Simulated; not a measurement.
# Molecular dynamics, with input and output: Mg$_{8}$HO$_{8}$ (part 1 of 4)

The run: molecular dynamics of Mg$_{8}$HO$_{8}$ (defect cell, 17 atoms in the cell). Method and program: DFT PBEsol, scalar-relativistic, plane waves, PAW, PAW set soft_1, spin-polarised.

The structure derives from an entry of the Crystallography Open Database. One setting was made poor on purpose. It belongs to a series of runs on one base structure; here: dynamics from the start.

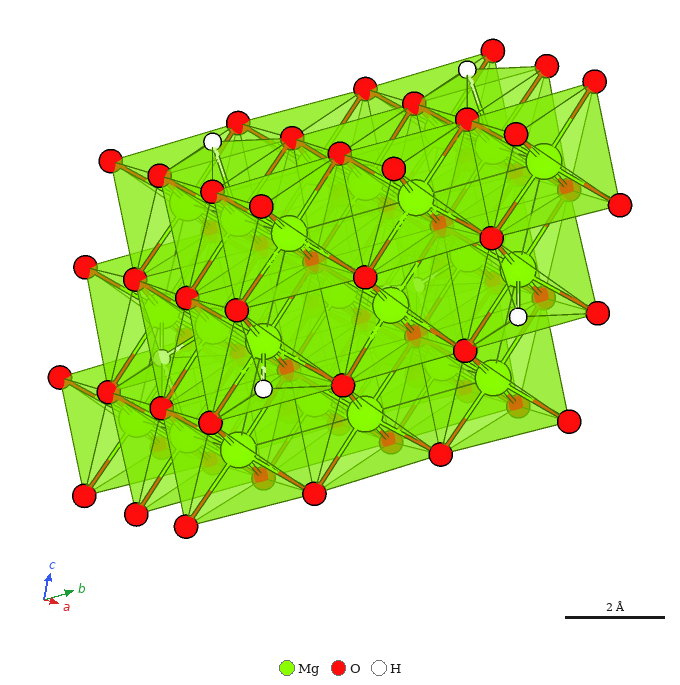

The structure as given in the input (polyhedral view of the cell of the calculation, seen slightly off an axis; polyhedra are completed across the faces of the cell).

## Summary

- outcome: finished
- mean temperature over the second half: 1328 K
- trajectory: 130 steps, 260 fs
- ensemble: nvt_langevin
- temperature in the input: 1500.0 K
- time step: 2.0 fs
- electrons treated: 129
- potential energy (free energy of the electrons) (last step): −19807.7018 eV
- Fermi energy (last step): 15.831 eV
- net moment of the cell (last step): 0.75 μB
- integrated absolute moment (last step): 0.78 μB
- largest force (length of the vector) (last step): 5.749 eV/Å
- hardware: 1 thread of Arm Neoverse V2, 24 GiB of memory available, shared host
- wall time: 17 min
- peak memory: 0.7 GiB

## Notes

The electronic state found may not be the lowest one. Notes on the run: the PAW datasets were made with another functional. The time step is long for the lightest atoms at this temperature, so the integration is inaccurate. The input asks for low accuracy. The k-point mesh is coarse for a cell of this size, so the results may not be converged. So short a trajectory is not equilibrated. The logged temperature at the start can lie below the typed one, since it is counted over all degrees of freedom.

## Input file
```yaml
accuracy: low
crystal:
  lattice:
    - [0.0, 3.889, 3.889]
    - [3.889, 0.0, 3.889]
    - [3.889, 3.889, 0.0]
  atoms:
    - { symbol: Mg, position: [-0.00030645, 0.00159591, 8.838e-05] }
    - { symbol: O, position: [0.24513302, 0.26503265, 0.24576308], spin: 0.08 }
    - { symbol: Mg, position: [-0.00196258, 0.00051379, 0.50146913] }
    - { symbol: O, position: [0.25070665, 0.24945801, 0.75080385] }
    - { symbol: Mg, position: [-0.00036369, 0.49910733, 4.662e-05] }
    - { symbol: O, position: [0.24526982, 0.74468857, 0.24588679], spin: 0.08 }
    - { symbol: Mg, position: [-0.00046409, 0.49905652, 0.5028751] }
    - { symbol: O, position: [0.24508081, 0.74444052, 0.76654669], spin: 0.08 }
    - { symbol: Mg, position: [0.50070726, 0.00015894, -0.00048653] }
    - { symbol: O, position: [0.75021369, 0.24957481, 0.2510865] }
    - { symbol: Mg, position: [0.50129919, 0.00075838, 0.50170454] }
    - { symbol: O, position: [0.75009282, 0.24952718, 0.75077726] }
    - { symbol: Mg, position: [0.50218143, 0.49916179, 3.607e-05] }
    - { symbol: O, position: [0.76586021, 0.74445349, 0.24571782], spin: 0.08 }
    - { symbol: Mg, position: [0.50124344, 0.49693455, 0.5016509] }
    - { symbol: O, position: [0.75003704, 0.75017372, 0.75074422] }
    - { symbol: H, position: [0.37590694, 0.87407955, 0.37795519], spin: 0.32 }
magnetization:
  spin_polarized: true
basis:
  ecutwfc: 420.0
kpoints:
  mp_grid: { grid: [2, 2, 2] }
hamiltonian:
  xc: pbesol
  pseudopotentials: { kind: paw, paw: { folder: soft_1 } }
scf:
  occupations: { method: fermi_dirac, width: 0.05 }
  lower_state_search: "off"
  max_iter: 96
md:
  timestep: 2.0
  n_steps: 130
  ensemble: nvt_langevin
  temperature: 1500.0
  initial_velocities: maxwell_boltzmann
  seed: 146153
  friction: 0.01
```

Command:
```bash
dft run input.yaml --threads 1 --pin off --max-ram 3072MiB --backend cpu --events-out ev --progress --plain --runs-dir out
```

## Log
```
Warning: md: disabling space-group detection — thermal motion breaks the input geometry's symmetry, so no spatial operation reduces the k-mesh or symmetrises the density; time reversal is kept, so that k and −k are solved as one point where they differ and the mesh holds both, and exact exchange and, on two spinor components, a DFT+U term hold to it where the run has them: on two components no moment then forms, and a state that bears one, which a typed moment (crystal.atoms[].spin; refused beside efield: under a hybrid functional) reaches, can lie lower, under hf by electronvolts; crystal.symmetry.detect: false (a key that needs symmetry detection or time reversal refuses this as the deck is read) with time_reversal: false beside it drops time reversal too
Warning: [file] the record states the generating functional pbe (its physics header spells it `PBE`), which answers neither for hamiltonian.xc's functional nor for the pbesol family's — results may be inconsistent (PPs are generated against a specific XC)
Warning: [file] the record states the generating functional pbe (its physics header spells it `PBE`), which answers neither for hamiltonian.xc's functional nor for the pbesol family's — results may be inconsistent (PPs are generated against a specific XC)
Warning: [file] the record states the generating functional pbe (its physics header spells it `PBE`), which answers neither for hamiltonian.xc's functional nor for the pbesol family's — results may be inconsistent (PPs are generated against a specific XC)
Engine: dft, aarch64-unknown-linux-gnu
Pseudopotentials: kind: paw
Pseudopotential: Mg, paw, valence charge 10, recommended cutoff 420 eV (normal), [file]
Pseudopotential: O, paw, valence charge 6, recommended cutoff 420 eV (normal), [file]
Pseudopotential: H, paw, valence charge 1, recommended cutoff 420 eV (normal), [file]
Functional definition: PBEsol
  exchange = pbesol_x
  correlation = pbesol_c
Crystal: 17 atoms, lattice volume = 117.637 Å³
Basis set: ecut = 420 eV, 2277 PW (Γ), exchange–correlation on 80×80×80 points (8 copies of the dense FFT grid, shifted against one another)
Bands: 82, of which v1, the nominal top of the filled ones, is band 65 counted from 1 (64 counted from 0)
Symmetry: 1 space group operations
k-points: 8
Non-local potential: Mg, projectors of the file, l = 0: 3, l = 1: 2, l = 2: 1
Non-local potential: O, projectors of the file, l = 0: 2, l = 1: 2, l = 2: 1
Non-local potential: H, projectors of the file, l = 0: 2, l = 1: 1
PAW form: soft (Blöchl's): semilocal exchange-correlation on the pseudo side does not see the compensation charge
PAW frozen core: Mg, regenerated for the run's functional, and the local potential with it (the file was generated under x = pbe(κ = 0.804, μ = 0.2195149727645171), c = pbe(β = 0.06672455060314922))
PAW frozen core: O, regenerated for the run's functional, and the local potential with it (the file was generated under x = pbe(κ = 0.804, μ = 0.2195149727645171), c = pbe(β = 0.06672455060314922))
PAW one-centre angular grid: Mg, 110 points (default); XC on 64 Gauss nodes
PAW one-centre angular grid: O, 110 points (default); XC on 64 Gauss nodes
PAW one-centre angular grid: H, 110 points (default); XC on 64 Gauss nodes
Initial density: superposition of atomic densities (chi_scale 0.1, normalization cell, long waves kept (reshape's long-wave potential 0.01 eV rms))
Starting moments: Σ|m| = 0.64 μB on 5 of 17 sites
Initial wavefunctions: pseudopotential atomic-orbital guess
Functional: x = pbesol(κ = 0.804, μ = 0.12345679012345678), c = pbesol(β = 0.046)
SCF iter   1: F=—  HF=-19812.298960 eV  |F-HF|=—  |Δ(HF+E_count)|=         —  Δρ=4.23e-2 (↑4.23e-2 ↓3.94e-2)  dr2=4.66e0  dr2_m=5.34e-2  M=0.682 μB ∫|m|=0.700 μB  β_m=1.00  ethr=3.10e-3  ⟨swp⟩=5.9  Hψ=5552  notcnv=0  defer=20
preconditioner: auto → Kerker (q_TF=auto, 2.771 Å⁻¹)  [metal: Δε(μ)=0.132 eV  Ē_g=18.405 eV  σ=0.050 eV  W_gap=0.49  n_scr=50 (ndim 8)  ℏωp=27.6 eV  f_vac=0.000  D(μ)=2.46/eV (n_scr^D=14)]
spin=Collinear: Kerker preconditioning applied to the charge; magnetization (m = ρ↑ − ρ↓) channel mixes plain (no charge-response kernel on spin).
SCF iter   2: F=—  HF=-19812.118096 eV  |F-HF|=—  |Δ(HF+E_count)|=   1.81e-1  Δρ=3.13e-2 (↑3.13e-2 ↓2.81e-2)  dr2=2.65e0  dr2_m=2.42e-2  M=0.748 μB ∫|m|=0.777 μB  β_m=1.00  ethr=3.10e-3  ⟨swp⟩=2.0  Hψ=1641  notcnv=0  defer=154
preconditioner: auto → Resta (q_TF=auto, 2.771 Å⁻¹)  ε∞=3.3  [insulator: Δε(μ)=0.320 eV  Ē_g=18.376 eV  σ=0.050 eV  W_gap=0.66  n_scr=50 (ndim 8)  ℏωp=27.6 eV  f_vac=0.000  D(μ)=1.70/eV (n_scr^D=14)  ε∞_Penn≈3.3]
spin=Collinear: Resta preconditioning applied to the charge; magnetization (m = ρ↑ − ρ↓) channel mixes plain (no charge-response kernel on spin).
SCF iter   3: F=—  HF=-19812.097739 eV  |F-HF|=—  |Δ(HF+E_count)|=   2.04e-2  Δρ=7.54e-3 (↑7.54e-3 ↓7.15e-3)  dr2=1.40e-1  dr2_m=3.71e-3  M=0.750 μB ∫|m|=0.787 μB  β_m=0.30  ethr=2.06e-3  ⟨swp⟩=2.0  Hψ=2294  notcnv=0  defer=154
SCF iter   4: F=—  HF=-19812.048522 eV  |F-HF|=—  |Δ(HF+E_count)|=   4.92e-2  Δρ=3.91e-3 (↑3.60e-3 ↓3.91e-3)  dr2=2.34e-2  dr2_m=2.35e-3  M=0.750 μB ∫|m|=0.787 μB  β_m=0.30  ethr=1.09e-4  ⟨swp⟩=2.0  Hψ=2678  notcnv=0  defer=154
SCF iter   5: F=—  HF=-19812.055968 eV  |F-HF|=—  |Δ(HF+E_count)|=   7.45e-3  Δρ=2.10e-3 (↑1.49e-3 ↓2.10e-3)  dr2=4.63e-3  dr2_m=1.50e-3  M=0.750 μB ∫|m|=0.787 μB  β_m=0.30  ethr=1.81e-5  ⟨swp⟩=2.0  Hψ=2316  notcnv=0  defer=154
SCF iter   6: F=—  HF=-19812.059807 eV  |F-HF|=—  |Δ(HF+E_count)|=   3.84e-3  Δρ=1.27e-3 (↑8.50e-4 ↓1.27e-3)  dr2=5.84e-4  dr2_m=1.03e-3  M=0.750 μB ∫|m|=0.788 μB  β_m=0.30  ethr=3.59e-6  ⟨swp⟩=2.0  Hψ=1597  notcnv=0  defer=154
SCF iter   7: F=—  HF=-19812.060475 eV  |F-HF|=—  |Δ(HF+E_count)|=   6.68e-4  Δρ=7.90e-4 (↑7.81e-4 ↓7.90e-4)  dr2=3.56e-5  dr2_m=6.49e-4  M=0.750 μB ∫|m|=0.788 μB  β_m=0.30  ethr=4.53e-7  ⟨swp⟩=2.0  Hψ=2191  notcnv=0  defer=154
Mixer restart at iter 7: flushing history
spin-set hold released at iteration 7 (site moments contracting): the magnetisation degrees of freedom join the quasi-Newton model from the next iteration; the mixer history was flushed
SCF iter   8: F=—  HF=-19812.060988 eV  |F-HF|=—  |Δ(HF+E_count)|=   5.13e-4  Δρ=6.05e-4 (↑5.78e-4 ↓6.05e-4)  dr2=2.12e-5  dr2_m=3.69e-4  M=0.750 μB ∫|m|=0.788 μB  β_m=0.65  ethr=2.76e-8  ⟨swp⟩=2.1  Hψ=1673  notcnv=0  defer=154
SCF iter   9: F=—  HF=-19812.061605 eV  |F-HF|=—  |Δ(HF+E_count)|=   6.17e-4  Δρ=4.20e-5 (↑2.52e-5 ↓4.20e-5)  dr2=3.25e-6  dr2_m=6.13e-7  M=0.750 μB ∫|m|=0.788 μB  β_m=0.77  ethr=1.64e-8  ⟨swp⟩=3.1  Hψ=2296  notcnv=0  defer=154
SCF iter  10: F=—  HF=-19812.061488 eV  |F-HF|=—  |Δ(HF+E_count)|=   1.18e-4  Δρ=1.99e-5 (↑1.99e-5 ↓1.47e-5)  dr2=8.11e-7  dr2_m=1.95e-8  M=0.750 μB ∫|m|=0.788 μB  β_m=0.70  ethr=2.52e-9  ⟨swp⟩=2.2  Hψ=1706  notcnv=0  defer=154
iter 11 did not close the SCF: its close was put off for a magnetic moment that had not settled (scf_convergence_deferred on its scf_iter line)
SCF iter  11: F=-19812.061487 eV  HF=-19812.061487 eV  |F-HF|=2.50e-9  |Δ(HF+E_count)|=   1.38e-7  Δρ=3.65e-6 (↑3.65e-6 ↓2.51e-6)  dr2=1.58e-8  dr2_m=2.36e-9  M=0.750 μB ∫|m|=0.788 μB  β_m=0.84  ethr=7.75e-11  ⟨swp⟩=2.8  Hψ=4271  notcnv=0
SCF iter  12: F=-19812.061487 eV  HF=-19812.061487 eV  |F-HF|=1.09e-10  |Δ(HF+E_count)|=   4.68e-9  Δρ=9.15e-7 (↑9.15e-7 ↓6.66e-7)  dr2=1.22e-9  dr2_m=1.28e-10  M=0.750 μB ∫|m|=0.788 μB  ethr=1.23e-11  ⟨swp⟩=1.9  Hψ=3092  notcnv=0
SCF 1 converged in 12 iterations: F = -19812.061487 eV  dr2 = 1.22e-9
  greatest PAW one-centre occupation: 1.000 electrons in one spin orbital (limit 2), on the Mg atom at site 0 (counted from 0), in its partial waves of l = 1
md step     0: t =     0.00 fs  T =  1411.8 K  F+E_penalty+E_count = -19812.06148739 eV  E_kin = 3.102240 eV  (12 SCF iters)
Initial density: handed on by an earlier stage of this run
Starting moments: Σ|m| = 0.64 μB on 5 of 17 sites; this step starts from the density that it was given
Initial wavefunctions: those handed on with the density
iter 1 solved again at ethr=4.55e-5 eV; its pass at ethr=3.10e-3 eV (dr2=5.86e-2 eV) is discarded
SCF iter   1: F=—  HF=-19811.879006 eV  |F-HF|=—  |Δ(HF+E_count)|=         —  Δρ=4.72e-3 (↑4.72e-3 ↓3.78e-3)  dr2=5.87e-2  dr2_m=2.87e-3  M=0.750 μB ∫|m|=0.788 μB  β_m=0.30  ethr=4.55e-5  ⟨swp⟩=2.5  Hψ=5245  notcnv=0
preconditioner: auto → Kerker (q_TF=auto, 2.771 Å⁻¹)  [metal: Δε(μ)=0.047 eV  Ē_g=18.340 eV  σ=0.050 eV  W_gap=0.23  n_scr=50 (ndim 8)  ℏωp=27.6 eV  f_vac=0.000  D(μ)=1.38/eV (n_scr^D=8)]
spin=Collinear: Kerker preconditioning applied to the charge; magnetization (m = ρ↑ − ρ↓) channel mixes plain (no charge-response kernel on spin).
[...]
  greatest PAW one-centre occupation: 1.001 electrons in one spin orbital (limit 2), on the Mg atom at site 4 (counted from 0), in its partial waves of l = 1
md step     1: t =     2.00 fs  T =  1353.0 K  F+E_penalty+E_count = -19811.86218879 eV  E_kin = 2.973153 eV  (9 SCF iters)
[... from here on the SCF iterations and repeated set-up lines of each step are left out, up to the last step ...]
md step     2: t =     4.00 fs  T =  1198.3 K  F+E_penalty+E_count = -19811.35261274 eV  E_kin = 2.633231 eV  (9 SCF iters)
md step     3: t =     6.00 fs  T =   965.6 K  F+E_penalty+E_count = -19810.74019179 eV  E_kin = 2.121847 eV  (9 SCF iters)
md step     4: t =     8.00 fs  T =   726.1 K  F+E_penalty+E_count = -19810.20248561 eV  E_kin = 1.595625 eV  (8 SCF iters)
md step     5: t =    10.00 fs  T =   512.6 K  F+E_penalty+E_count = -19809.75049184 eV  E_kin = 1.126319 eV  (8 SCF iters)
md step     6: t =    12.00 fs  T =   457.7 K  F+E_penalty+E_count = -19809.38381870 eV  E_kin = 1.005733 eV  (8 SCF iters)
md step     7: t =    14.00 fs  T =   404.8 K  F+E_penalty+E_count = -19809.21825416 eV  E_kin = 0.889432 eV  (14 SCF iters)
md step     8: t =    16.00 fs  T =   459.9 K  F+E_penalty+E_count = -19809.37465078 eV  E_kin = 1.010543 eV  (9 SCF iters)
md step     9: t =    18.00 fs  T =   689.3 K  F+E_penalty+E_count = -19809.67910720 eV  E_kin = 1.514626 eV  (19 SCF iters)
md step    10: t =    20.00 fs  T =   835.8 K  F+E_penalty+E_count = -19809.97040328 eV  E_kin = 1.836536 eV  (9 SCF iters)
md step    11: t =    22.00 fs  T =   982.5 K  F+E_penalty+E_count = -19810.18052512 eV  E_kin = 2.158877 eV  (9 SCF iters)
md step    12: t =    24.00 fs  T =  1069.4 K  F+E_penalty+E_count = -19810.30894916 eV  E_kin = 2.349925 eV  (9 SCF iters)
md step    13: t =    26.00 fs  T =  1167.1 K  F+E_penalty+E_count = -19810.38895139 eV  E_kin = 2.564601 eV  (9 SCF iters)
md step    14: t =    28.00 fs  T =  1157.6 K  F+E_penalty+E_count = -19810.42211087 eV  E_kin = 2.543646 eV  (9 SCF iters)
md step    15: t =    30.00 fs  T =  1177.3 K  F+E_penalty+E_count = -19810.33013157 eV  E_kin = 2.587041 eV  (8 SCF iters)
md step    16: t =    32.00 fs  T =   982.5 K  F+E_penalty+E_count = -19810.07371395 eV  E_kin = 2.159028 eV  (7 SCF iters)
md step    17: t =    34.00 fs  T =   992.8 K  F+E_penalty+E_count = -19809.80353955 eV  E_kin = 2.181522 eV  (9 SCF iters)
md step    18: t =    36.00 fs  T =   934.0 K  F+E_penalty+E_count = -19809.66310783 eV  E_kin = 2.052391 eV  (7 SCF iters)
md step    19: t =    38.00 fs  T =   926.2 K  F+E_penalty+E_count = -19809.65338498 eV  E_kin = 2.035338 eV  (8 SCF iters)
md step    20: t =    40.00 fs  T =   955.2 K  F+E_penalty+E_count = -19809.64727242 eV  E_kin = 2.098986 eV  (8 SCF iters)
md step    21: t =    42.00 fs  T =   927.0 K  F+E_penalty+E_count = -19809.60443273 eV  E_kin = 2.037059 eV  (8 SCF iters)
md step    22: t =    44.00 fs  T =  1018.3 K  F+E_penalty+E_count = -19809.54792675 eV  E_kin = 2.237693 eV  (8 SCF iters)
md step    23: t =    46.00 fs  T =   901.5 K  F+E_penalty+E_count = -19809.53122171 eV  E_kin = 1.981043 eV  (7 SCF iters)
md step    24: t =    48.00 fs  T =   991.7 K  F+E_penalty+E_count = -19809.57045471 eV  E_kin = 2.179115 eV  (8 SCF iters)
md step    25: t =    50.00 fs  T =  1099.8 K  F+E_penalty+E_count = -19809.63889328 eV  E_kin = 2.416757 eV  (7 SCF iters)
md step    26: t =    52.00 fs  T =  1178.3 K  F+E_penalty+E_count = -19809.60367091 eV  E_kin = 2.589202 eV  (8 SCF iters)
md step    27: t =    54.00 fs  T =  1141.1 K  F+E_penalty+E_count = -19809.47999110 eV  E_kin = 2.507482 eV  (7 SCF iters)
md step    28: t =    56.00 fs  T =  1159.4 K  F+E_penalty+E_count = -19809.58571417 eV  E_kin = 2.547620 eV  (7 SCF iters)
md step    29: t =    58.00 fs  T =  1160.8 K  F+E_penalty+E_count = -19809.71537522 eV  E_kin = 2.550716 eV  (9 SCF iters)
md step    30: t =    60.00 fs  T =  1214.3 K  F+E_penalty+E_count = -19809.75182503 eV  E_kin = 2.668354 eV  (36 SCF iters)
md step    31: t =    62.00 fs  T =  1232.4 K  F+E_penalty+E_count = -19809.84280920 eV  E_kin = 2.708123 eV  (10 SCF iters)
md step    32: t =    64.00 fs  T =  1154.1 K  F+E_penalty+E_count = -19809.85829073 eV  E_kin = 2.536023 eV  (10 SCF iters)
md step    33: t =    66.00 fs  T =  1159.6 K  F+E_penalty+E_count = -19809.74446612 eV  E_kin = 2.548040 eV  (9 SCF iters)
md step    34: t =    68.00 fs  T =  1008.5 K  F+E_penalty+E_count = -19809.53714735 eV  E_kin = 2.216116 eV  (8 SCF iters)
md step    35: t =    70.00 fs  T =   924.5 K  F+E_penalty+E_count = -19809.39195539 eV  E_kin = 2.031585 eV  (8 SCF iters)
md step    36: t =    72.00 fs  T =   970.5 K  F+E_penalty+E_count = -19809.41839133 eV  E_kin = 2.132655 eV  (8 SCF iters)
md step    37: t =    74.00 fs  T =  1030.1 K  F+E_penalty+E_count = -19809.57856660 eV  E_kin = 2.263649 eV  (9 SCF iters)
```
